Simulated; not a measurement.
**Al₂H₂ (triplet): the correlation ladder at distance Al1–Al2 = 2.019 Å, 6-31G**

How much of the correlation energy of Al₂H₂ (triplet) does each wave-function method recover here?

Method: 6-31G, core rule «outside noble gas», up to 10 orbitals frozen; program: unnamed code, Gaussian basis.

The runs, in order: UHF; CCSD(T) on ROHF; CCSD(T) on UHF; BCCD(T) on ROHF; CISD; CCSDT(Q) on ROHF; CCSDT(Q) on UHF; CISDTQ; CASSCF and MRCISD+Q, 4 electrons in 4 orbitals; CASSCF and NEVPT2, 4 electrons in 4 orbitals; CASSCF and MRCISD+Q, 8 electrons in 10 orbitals; CASSCF and NEVPT2, 8 electrons in 10 orbitals; Full CI.

20 further runs of the same task are left out: 16 that didn't finish, 4 set aside as unsound or not needed.

## 1. The system

The geometry derives from a PBE0/def2-TZVP stationary point (not a proven minimum). One bond is set to the value named and the two fragments are kept rigid.

4 atoms, charge 0, spin multiplicity 3.

Atoms are counted from 1 here; the program's logs count them from 0.

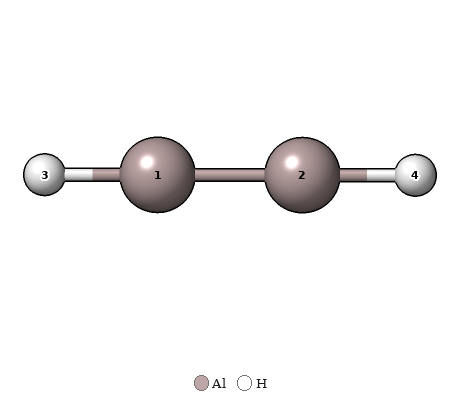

The structure; aluminium light grey, hydrogen white; atoms are numbered from 1 in the order of the file.

As a file:

```xyz
4

Al    0.00000    0.00000    1.00950
Al    0.00000    0.00000   -1.00950
H     0.00000    0.00000    2.58404
H     0.00000    0.00000   -2.58404
```

In the tables R marks a restricted open-shell determinant and U an unrestricted one; 'valence' is the active space of 8 electrons in 10 orbitals; 'pair' is the active space of 4 electrons in 4 orbitals; energies count from the table's Hartree-Fock row.

## 2. UHF

Contents of in.yaml:

```yaml
crystal:
  periodic: [false, false, false]
  atoms:
    - {symbol: Al, position_ang: [0.000000, 0.000000, 1.009500]}
    - {symbol: Al, position_ang: [0.000000, 0.000000, -1.009500]}
    - {symbol: H, position_ang: [0.000000, 0.000000, 2.584043]}
    - {symbol: H, position_ang: [0.000000, 0.000000, -2.584043]}
basis:
  gaussian: {orbitals: 6-31G}
magnetization: {spin_polarized: true, initial_magnetization: 2}
hamiltonian: {xc: hf}
output: {orbitals: {seedname: orbitals}}
```

Run with:

```console
$ dft run in.yaml --threads 1 --pin off --events-out ev --progress --plain --max-ram 2393MiB
```

The log of the run:

```text
Functional definition: HF
  name "HF"
  cite "Fock, Z. Phys. 61, 126 (1930) doi:10.1007/BF01340294"
  parent pbe
  exchange = exact_x
  correlation = 0
340 factors; integrals over basis functions are off by at most 1.2e-4 eV
mean field evaluation 1: about -13192.0863 eV, gradient 6.1e0 eV
mean field evaluation 2: about -13192.1145 eV, gradient 6.1e0 eV
mean field evaluation 4: about -13192.7602 eV, gradient 6.3e-1 eV
mean field evaluation 8: about -13192.7735 eV, gradient 8.2e-4 eV
mean field -13192.77347845 eV, -484.8254829500 hartree, gradient 1.4e-5 eV, S^2 2.022533; 0 other end points of the search recorded, 0 dependent functions left out
reference -13192.77347845 eV, -484.8254829500 hartree; 15, 13 occupied and 15, 17 virtual orbitals, 340 factors
Total energy: -13192.77347845 eV, -484.8254829500 hartree
```

Wall time 0.36 s (1 thread of Arm Neoverse N1, shared host).

From the report: ⟨S²⟩ of the determinant 2.023 (pure triplet: 2.00).

## 3. CCSD(T) on ROHF

Edit in.yaml of step 2 so:

```diff
@@ -9,4 +9,4 @@
   gaussian: {orbitals: 6-31G}
-magnetization: {spin_polarized: true, initial_magnetization: 2}
-hamiltonian: {xc: hf}
-output: {orbitals: {seedname: orbitals}}
+magnetization: {spin_polarized: false, initial_magnetization: 2}
+correlation: {method: ccsd_t, electrons: outside_noble_gas}
+output: {forces: true}
```

The command is unchanged.

The log of the run:

```text
Functional definition: HF
  name "HF"
  cite "Fock, Z. Phys. 61, 126 (1930) doi:10.1007/BF01340294"
  parent pbe
  exchange = exact_x
  correlation = 0
340 factors; integrals over basis functions are off by at most 1.2e-4 eV
mean field evaluation 1: about -13192.0702 eV, gradient 8.3e0 eV
mean field evaluation 2: about -13192.0924 eV, gradient 8.3e0 eV
mean field evaluation 4: about -13192.6874 eV, gradient 4.2e-1 eV
mean field evaluation 8: about -13192.6897 eV, gradient 1.6e-4 eV
mean field evaluation 16: about -13192.6897 eV, gradient 2.1e-6 eV
mean field evaluation 32: about -13189.5602 eV, gradient 6.1e-3 eV
mean field -13192.68965949 eV, -484.8224026601 hartree, gradient 2.1e-6 eV, S^2 2.000000; 1 other end points of the search recorded, 0 dependent functions left out
mean field evaluation 64: about -13192.6894 eV, gradient 2.0e0 eV
determinant -13192.68965949 eV, -484.8224026601 hartree, with singles and doubles -13194.82239648 eV, -484.9007792990 hartree
determinant -13189.56023087 eV, -484.7073982795 hartree, with singles and doubles -13191.56417407 eV, -484.7810418337 hartree
10 core orbitals not correlated: weight in the atoms' cores, before any rotation towards them, 1.000 or more for the frozen orbitals, at most 0.000 for the correlated occupied ones
reference -13192.68965949 eV, -484.8224026601 hartree; 5, 3 occupied and 15, 17 virtual orbitals, 340 factors
second order -1.46374999 eV of doubles, -0.03677452 eV of singles
cycle   1  -2.13267175 eV  change    6.5e-5 eV  update   2.9e-4
cycle   2  -2.13264777 eV  change    2.4e-5 eV  update   1.8e-4
cycle   3  -2.13265768 eV  change   -9.9e-6 eV  update   6.7e-5
cycle   4  -2.13267822 eV  change   -2.1e-5 eV  update   2.1e-5
cycle   5  -2.13268802 eV  change   -9.8e-6 eV  update   4.6e-6
cycle   6  -2.13269180 eV  change   -3.8e-6 eV  update   1.3e-6
cycle   7  -2.13269245 eV  change   -6.5e-7 eV  update   3.5e-7
perturbative correction -0.04185397 eV, -0.0015381052 hartree
the calculation of the forces begins
Total energy: -13194.86420592 eV, -484.9023157672 hartree
Atom 0 at     0.000000     0.000000     1.009500 Å, force    -0.000000     0.000000     6.590221 eV/Å
Atom 1 at     0.000000     0.000000    -1.009500 Å, force     0.000000    -0.000000    -6.590221 eV/Å
Atom 2 at     0.000000     0.000000     2.584043 Å, force     0.000000     0.000000     0.494417 eV/Å
Atom 3 at     0.000000     0.000000    -2.584043 Å, force    -0.000000    -0.000000    -0.494417 eV/Å
Dipole moment:    -0.000000     0.000000    -0.000000 e Å
```

Wall time 1.5 s (1 thread of Arm Neoverse N1, shared host).

From the report: correlation -2.1745 eV; T1 0.022; largest double amplitude 0.08.

## 4. CCSD(T) on UHF

Edit in.yaml of step 3 so:

```diff
@@ -9,3 +9,3 @@
   gaussian: {orbitals: 6-31G}
-magnetization: {spin_polarized: false, initial_magnetization: 2}
+magnetization: {spin_polarized: true, initial_magnetization: 2}
 correlation: {method: ccsd_t, electrons: outside_noble_gas}
```

Same command.

The log of the run:

```text
Functional definition: HF
  name "HF"
  cite "Fock, Z. Phys. 61, 126 (1930) doi:10.1007/BF01340294"
  parent pbe
  exchange = exact_x
  correlation = 0
340 factors; integrals over basis functions are off by at most 1.2e-4 eV
mean field evaluation 1: about -13192.0863 eV, gradient 6.1e0 eV
mean field evaluation 2: about -13192.1145 eV, gradient 6.1e0 eV
mean field evaluation 4: about -13192.7602 eV, gradient 6.3e-1 eV
mean field evaluation 8: about -13192.7735 eV, gradient 8.2e-4 eV
mean field evaluation 16: about -13192.7355 eV, gradient 1.1e-1 eV
mean field evaluation 32: about -13189.6777 eV, gradient 5.4e-1 eV
mean field evaluation 64: about -13189.2387 eV, gradient 1.0e-1 eV
mean field -13192.77347845 eV, -484.8254829500 hartree, gradient 7.2e-6 eV, S^2 2.022533; 1 other end points of the search recorded, 0 dependent functions left out
determinant -13192.77347845 eV, -484.8254829500 hartree, with singles and doubles -13194.82389277 eV, -484.9008342863 hartree
determinant -13189.67124540 eV, -484.7114779880 hartree, with singles and doubles -13191.56342324 eV, -484.7810142411 hartree
10 core orbitals not correlated: weight in the atoms' cores, before any rotation towards them, 1.000 or more for the frozen orbitals, at most 0.000 for the correlated occupied ones
reference -13192.77347845 eV, -484.8254829500 hartree; 5, 3 occupied and 15, 17 virtual orbitals, 340 factors
second order -1.43964002 eV of doubles, -0.00000000 eV of singles
cycle   1  -2.05036976 eV  change    4.5e-5 eV  update   3.7e-4
cycle   2  -2.05036390 eV  change    5.9e-6 eV  update   2.2e-4
cycle   3  -2.05037460 eV  change   -1.1e-5 eV  update   8.8e-5
cycle   4  -2.05039188 eV  change   -1.7e-5 eV  update   3.1e-5
cycle   5  -2.05041080 eV  change   -1.9e-5 eV  update   7.8e-6
cycle   6  -2.05041922 eV  change   -8.4e-6 eV  update   2.1e-6
cycle   7  -2.05042152 eV  change   -2.3e-6 eV  update   5.8e-7
perturbative correction -0.04030979 eV, -0.0014813576 hartree
the calculation of the forces begins
Total energy: -13194.86420977 eV, -484.9023159087 hartree
Atom 0 at     0.000000     0.000000     1.009500 Å, force    -0.000000     0.000000     6.589868 eV/Å
Atom 1 at     0.000000     0.000000    -1.009500 Å, force     0.000000     0.000000    -6.589868 eV/Å
Atom 2 at     0.000000     0.000000     2.584043 Å, force     0.000000     0.000000     0.494419 eV/Å
Atom 3 at     0.000000     0.000000    -2.584043 Å, force     0.000000     0.000000    -0.494419 eV/Å
Dipole moment:    -0.000000    -0.000000    -0.000000 e Å
```

Run time: 1.5 s. Hardware: 1 thread of Arm Neoverse N1, shared host.

From the report: ⟨S²⟩ of the determinant 2.023 (pure triplet: 2.00); correlation -2.0907 eV; T1 0.013; largest double amplitude 0.08.

## 5. BCCD(T) on ROHF

Edit in.yaml of step 4 so:

```diff
@@ -9,4 +9,3 @@
   gaussian: {orbitals: 6-31G}
-magnetization: {spin_polarized: true, initial_magnetization: 2}
-correlation: {method: ccsd_t, electrons: outside_noble_gas}
-output: {forces: true}
+magnetization: {spin_polarized: false, initial_magnetization: 2}
+correlation: {method: bccd_t, electrons: outside_noble_gas}
```

Same command.

The log of the run:

```text
Functional definition: HF
  name "HF"
  cite "Fock, Z. Phys. 61, 126 (1930) doi:10.1007/BF01340294"
  parent pbe
  exchange = exact_x
  correlation = 0
340 factors; integrals over basis functions are off by at most 1.2e-4 eV
mean field evaluation 1: about -13192.0702 eV, gradient 8.3e0 eV
mean field evaluation 2: about -13192.0924 eV, gradient 8.3e0 eV
mean field evaluation 4: about -13192.6874 eV, gradient 4.2e-1 eV
mean field evaluation 8: about -13192.6897 eV, gradient 1.6e-4 eV
mean field evaluation 16: about -13192.6897 eV, gradient 2.1e-6 eV
mean field evaluation 32: about -13189.5602 eV, gradient 6.1e-3 eV
mean field -13192.68965949 eV, -484.8224026601 hartree, gradient 2.1e-6 eV, S^2 2.000000; 1 other end points of the search recorded, 0 dependent functions left out
mean field evaluation 64: about -13192.6894 eV, gradient 2.0e0 eV
determinant -13192.68965949 eV, -484.8224026601 hartree, with singles and doubles -13194.82239648 eV, -484.9007792990 hartree
determinant -13189.56023087 eV, -484.7073982795 hartree, with singles and doubles -13191.56417407 eV, -484.7810418337 hartree
10 core orbitals not correlated: weight in the atoms' cores, before any rotation towards them, 1.000 or more for the frozen orbitals, at most 0.000 for the correlated occupied ones
reference -13192.68965949 eV, -484.8224026601 hartree; 5, 3 occupied and 15, 17 virtual orbitals, 340 factors
second order -1.46374999 eV of doubles, -0.03677452 eV of singles
cycle   1  -2.13458612 eV  change   -1.8e-3 eV  update   3.9e-3
cycle   2  -2.13334060 eV  change    1.2e-3 eV  update   1.8e-3
cycle   3  -2.13279307 eV  change    5.5e-4 eV  update   8.3e-4
cycle   4  -2.13280891 eV  change   -1.6e-5 eV  update   2.2e-4
cycle   5  -2.13279468 eV  change    1.4e-5 eV  update   6.9e-5
cycle   6  -2.13278568 eV  change    9.0e-6 eV  update   2.6e-5
cycle   7  -2.13277684 eV  change    8.8e-6 eV  update   9.4e-6
cycle   8  -2.13277141 eV  change    5.4e-6 eV  update   3.5e-6
perturbative correction -0.04192616 eV, -0.0015407579 hartree
Total energy: -13194.86435706 eV, -484.9023213216 hartree
```

Wall time 1.1 s (1 thread of Arm Neoverse N1, shared host).

From the report: correlation -2.1747 eV; largest double amplitude 0.08.

## 6. CISD

Edit in.yaml of step 5 so:

```diff
@@ -10,2 +10,2 @@
 magnetization: {spin_polarized: false, initial_magnetization: 2}
-correlation: {method: bccd_t, electrons: outside_noble_gas}
+correlation: {active_space: {ras: {orbitals: [3, 2, 15], electrons: 8, max_holes: 2, max_particles: 2}, fixed_orbitals: true}}
```

The command is unchanged.

The log of the run:

```text
Functional definition: HF
  name "HF"
  cite "Fock, Z. Phys. 61, 126 (1930) doi:10.1007/BF01340294"
  parent pbe
  exchange = exact_x
  correlation = 0
340 factors; integrals over basis functions are off by at most 1.2e-4 eV
mean field evaluation 1: about -13192.0702 eV, gradient 8.3e0 eV
mean field evaluation 2: about -13192.0924 eV, gradient 8.3e0 eV
mean field evaluation 4: about -13192.6874 eV, gradient 4.2e-1 eV
mean field evaluation 8: about -13192.6897 eV, gradient 1.6e-4 eV
mean field -13192.68965949 eV, -484.8224026601 hartree, gradient 2.1e-6 eV, S^2 2.000000; 0 other end points of the search recorded, 0 dependent functions left out
reference -13192.68965949 eV, -484.8224026601 hartree; 15, 13 occupied and 15, 17 virtual orbitals, 340 factors
state -13194.73177369 eV, -484.8974489726 hartree
Total energy: -13194.73177369 eV, -484.8974489726 hartree
```

It took 1.8 s on 1 thread of Arm Neoverse N1, shared host.

From the report: 2,698 determinants.

## 7. CCSDT(Q) on ROHF

Edit in.yaml of step 6 so:

```diff
@@ -10,2 +10,2 @@
 magnetization: {spin_polarized: false, initial_magnetization: 2}
-correlation: {active_space: {ras: {orbitals: [3, 2, 15], electrons: 8, max_holes: 2, max_particles: 2}, fixed_orbitals: true}}
+correlation: {method: ccsdt_q, electrons: outside_noble_gas}
```

Same command.

The log of the run:

```text
Functional definition: HF
  name "HF"
  cite "Fock, Z. Phys. 61, 126 (1930) doi:10.1007/BF01340294"
  parent pbe
  exchange = exact_x
  correlation = 0
588 factors; integrals over basis functions are off by at most 6.0e-8 eV
mean field evaluation 1: about -13192.0688 eV, gradient 8.3e0 eV
mean field evaluation 2: about -13192.0921 eV, gradient 8.3e0 eV
mean field evaluation 4: about -13192.6873 eV, gradient 4.2e-1 eV
mean field evaluation 8: about -13192.6898 eV, gradient 1.7e-4 eV
mean field evaluation 16: about -13192.6898 eV, gradient 2.2e-6 eV
mean field evaluation 32: about -13189.5604 eV, gradient 5.9e-3 eV
mean field -13192.68981597 eV, -484.8224084104 hartree, gradient 2.2e-6 eV, S^2 2.000000; 1 other end points of the search recorded, 0 dependent functions left out
mean field evaluation 64: about -13192.6895 eV, gradient 2.0e0 eV
determinant -13192.68981597 eV, -484.8224084104 hartree, with singles and doubles -13194.82254792 eV, -484.9007848641 hartree
determinant -13189.56035540 eV, -484.7074028558 hartree, with singles and doubles -13191.56430292 eV, -484.7810465689 hartree
10 core orbitals not correlated: weight in the atoms' cores, before any rotation towards them, 1.000 or more for the frozen orbitals, at most 0.000 for the correlated occupied ones
reference -13192.68981597 eV, -484.8224084104 hartree; 5, 3 occupied and 15, 17 virtual orbitals, 588 factors
second order -1.46375582 eV of doubles, -0.03677304 eV of singles
cycle   1  -1.90564383 eV  change   -4.0e-1 eV  update   6.7e-2
cycle   2  -2.16508489 eV  change   -2.6e-1 eV  update   3.2e-2
cycle   3  -2.18699715 eV  change   -2.2e-2 eV  update   9.5e-3
cycle   4  -2.19261368 eV  change   -5.6e-3 eV  update   3.9e-3
cycle   5  -2.19277993 eV  change   -1.7e-4 eV  update   1.5e-3
cycle   6  -2.19241826 eV  change    3.6e-4 eV  update   7.5e-4
cycle   7  -2.19264283 eV  change   -2.2e-4 eV  update   3.4e-4
cycle   8  -2.19285556 eV  change   -2.1e-4 eV  update   1.1e-4
cycle   9  -2.19283035 eV  change    2.5e-5 eV  update   4.1e-5
cycle  10  -2.19281711 eV  change    1.3e-5 eV  update   1.4e-5
cycle  11  -2.19281771 eV  change   -6.0e-7 eV  update   6.3e-6
cycle  12  -2.19281944 eV  change   -1.7e-6 eV  update   2.4e-6
cycle  13  -2.19282071 eV  change   -1.3e-6 eV  update   7.8e-7
cycle  14  -2.19282021 eV  change    5.0e-7 eV  update   2.9e-7
perturbative correction -0.00259257 eV, -0.0000952751 hartree
Total energy: -13194.88522875 eV, -484.9030883421 hartree
```

Wall time 5 s (1 thread of Arm Neoverse N1, shared host).

From the report: correlation -2.1954 eV; T1 0.023; largest double amplitude 0.08.

## 8. CCSDT(Q) on UHF

Edit in.yaml of step 7 so:

```diff
@@ -9,3 +9,3 @@
   gaussian: {orbitals: 6-31G}
-magnetization: {spin_polarized: false, initial_magnetization: 2}
+magnetization: {spin_polarized: true, initial_magnetization: 2}
 correlation: {method: ccsdt_q, electrons: outside_noble_gas}
```

Same command.

The log of the run:

```text
Functional definition: HF
  name "HF"
  cite "Fock, Z. Phys. 61, 126 (1930) doi:10.1007/BF01340294"
  parent pbe
  exchange = exact_x
  correlation = 0
588 factors; integrals over basis functions are off by at most 6.0e-8 eV
mean field evaluation 1: about -13192.0847 eV, gradient 6.1e0 eV
mean field evaluation 2: about -13192.1143 eV, gradient 6.1e0 eV
mean field evaluation 4: about -13192.7604 eV, gradient 6.3e-1 eV
mean field evaluation 8: about -13192.7736 eV, gradient 8.2e-4 eV
mean field evaluation 16: about -13192.7339 eV, gradient 1.1e-1 eV
mean field evaluation 32: about -13189.6783 eV, gradient 5.4e-1 eV
mean field evaluation 64: about -13189.2391 eV, gradient 1.0e-1 eV
mean field -13192.77363291 eV, -484.8254886265 hartree, gradient 7.7e-6 eV, S^2 2.022533; 1 other end points of the search recorded, 0 dependent functions left out
determinant -13192.77363291 eV, -484.8254886265 hartree, with singles and doubles -13194.82404411 eV, -484.9008398481 hartree
determinant -13189.67136908 eV, -484.7114825335 hartree, with singles and doubles -13191.56355216 eV, -484.7810189791 hartree
10 core orbitals not correlated: weight in the atoms' cores, before any rotation towards them, 1.000 or more for the frozen orbitals, at most 0.000 for the correlated occupied ones
reference -13192.77363291 eV, -484.8254886265 hartree; 5, 3 occupied and 15, 17 virtual orbitals, 588 factors
second order -1.43964619 eV of doubles, -0.00000000 eV of singles
cycle   1  -1.82846717 eV  change   -3.9e-1 eV  update   6.5e-2
cycle   2  -2.07911659 eV  change   -2.5e-1 eV  update   3.2e-2
cycle   3  -2.10134686 eV  change   -2.2e-2 eV  update   9.8e-3
cycle   4  -2.10806545 eV  change   -6.7e-3 eV  update   4.4e-3
cycle   5  -2.10898425 eV  change   -9.2e-4 eV  update   1.9e-3
cycle   6  -2.10875362 eV  change    2.3e-4 eV  update   8.8e-4
cycle   7  -2.10895949 eV  change   -2.1e-4 eV  update   3.7e-4
cycle   8  -2.10913393 eV  change   -1.7e-4 eV  update   1.1e-4
cycle   9  -2.10909738 eV  change    3.7e-5 eV  update   4.5e-5
cycle  10  -2.10908334 eV  change    1.4e-5 eV  update   1.5e-5
cycle  11  -2.10908514 eV  change   -1.8e-6 eV  update   6.8e-6
cycle  12  -2.10908746 eV  change   -2.3e-6 eV  update   2.5e-6
cycle  13  -2.10908900 eV  change   -1.5e-6 eV  update   9.0e-7
cycle  14  -2.10908857 eV  change    4.2e-7 eV  update   3.5e-7
perturbative correction -0.00258253 eV, -0.0000949061 hartree
Total energy: -13194.88530402 eV, -484.9030911081 hartree
```

Run time: 4.6 s. Hardware: 1 thread of Arm Neoverse N1, shared host.

From the report: ⟨S²⟩ of the determinant 2.023 (pure triplet: 2.00); correlation -2.1117 eV; T1 0.013; largest double amplitude 0.08.

## 9. CISDTQ

Edit in.yaml of step 8 so:

```diff
@@ -9,3 +9,3 @@
   gaussian: {orbitals: 6-31G}
-magnetization: {spin_polarized: true, initial_magnetization: 2}
-correlation: {method: ccsdt_q, electrons: outside_noble_gas}
+magnetization: {spin_polarized: false, initial_magnetization: 2}
+correlation: {active_space: {ras: {orbitals: [3, 2, 15], electrons: 8, max_holes: 4, max_particles: 4}, fixed_orbitals: true}}
```

The command is unchanged.

The log of the run:

```text
Functional definition: HF
  name "HF"
  cite "Fock, Z. Phys. 61, 126 (1930) doi:10.1007/BF01340294"
  parent pbe
  exchange = exact_x
  correlation = 0
340 factors; integrals over basis functions are off by at most 1.2e-4 eV
mean field evaluation 1: about -13192.0702 eV, gradient 8.3e0 eV
mean field evaluation 2: about -13192.0924 eV, gradient 8.3e0 eV
mean field evaluation 4: about -13192.6874 eV, gradient 4.2e-1 eV
mean field evaluation 8: about -13192.6897 eV, gradient 1.6e-4 eV
mean field -13192.68965949 eV, -484.8224026601 hartree, gradient 2.1e-6 eV, S^2 2.000000; 0 other end points of the search recorded, 0 dependent functions left out
reference -13192.68965949 eV, -484.8224026601 hartree; 15, 13 occupied and 15, 17 virtual orbitals, 340 factors
state -13194.88221997 eV, -484.9029777715 hartree
Total energy: -13194.88221997 eV, -484.9029777715 hartree
```

Wall time 12 s (1 thread of Arm Neoverse N1, shared host).

From the report: 244,078 determinants.

[end of part 1 of 2]
